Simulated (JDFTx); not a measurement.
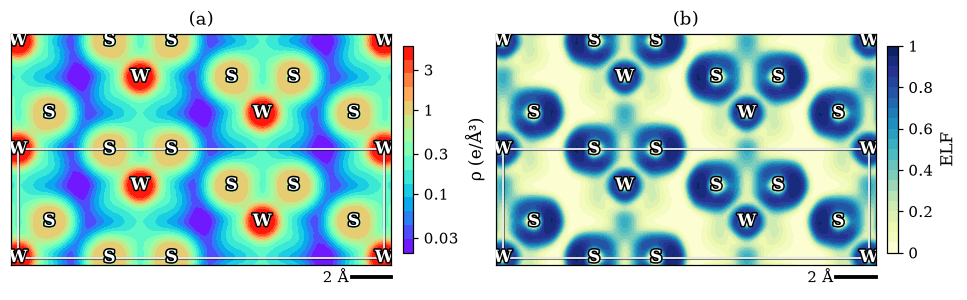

Figure. WS2. (a) valence pseudo-density; (b) ELF on the (110) plane of the conventional cell.

Space group R3m; not relaxed (largest force 0.6 eV/Å).

Theory: Kohn-Sham DFT of a periodic cell, PBEsol, PseudoDojo-SR-PBEsol-0.4.1-standard (JDFTx).

The density is the valence pseudo-density of a pseudopotential calculation; it isn't the true density close to the nuclei.

### Interpret the plot.

- The plane passes through W and S nuclei.
- W–S (2.39 Å): the density is about 0.65 e/Å³ at the midpoint; the ELF peaks at about 0.85 in the valence shell of S, 0.8 Å from its nucleus, and is about 0.50 at the midpoint.
- Between the atoms the lowest density in this plane is 0.02 e/Å³.
- The features right at W lie inside the core regions, where the map follows smoothed inner orbitals and isn't to be read closely.
